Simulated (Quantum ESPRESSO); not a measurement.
# YIn₅Rh seen along its three axes

YIn₅Rh, tetragonal, space group P4/mmm (No. 123); a = 4.672 Å and c = 7.498 Å. Cell and atoms were relaxed with PBE in Quantum ESPRESSO.

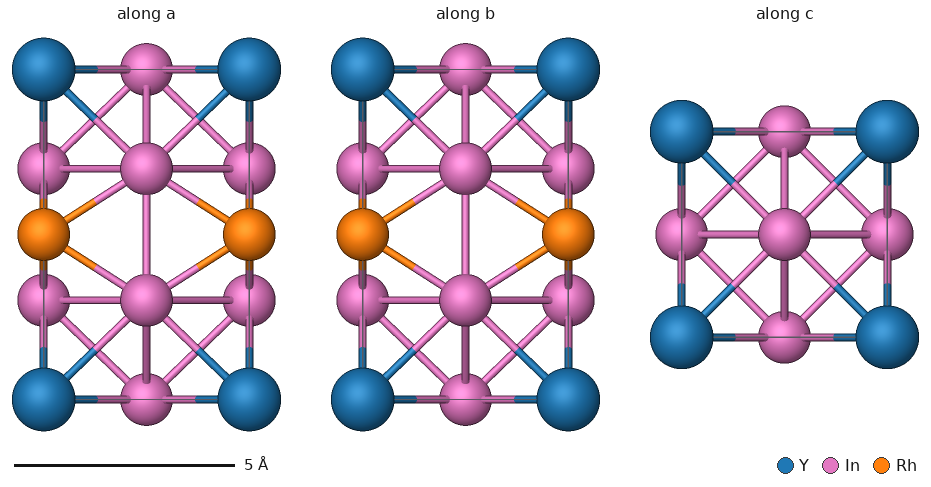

Down c the outline of the cell is a square, 4.67 Å on a side. The other two views show the cell's height c = 7.50 Å.

Atoms that lie behind one another merge in such a view: the 22 balls drawn show at 14 places down a, 14 places down b and 9 places down c.

Measured cost: 12 min on 4 MPI ranks of Arm Neoverse V1, shared host (Quantum ESPRESSO's pw.x, cell relaxation, PBE, YIn5Rh, 7 atoms, k-mesh 6×6×4, cutoff 884.4 eV).

[This study's Quantum ESPRESSO runs used version 7.5.]
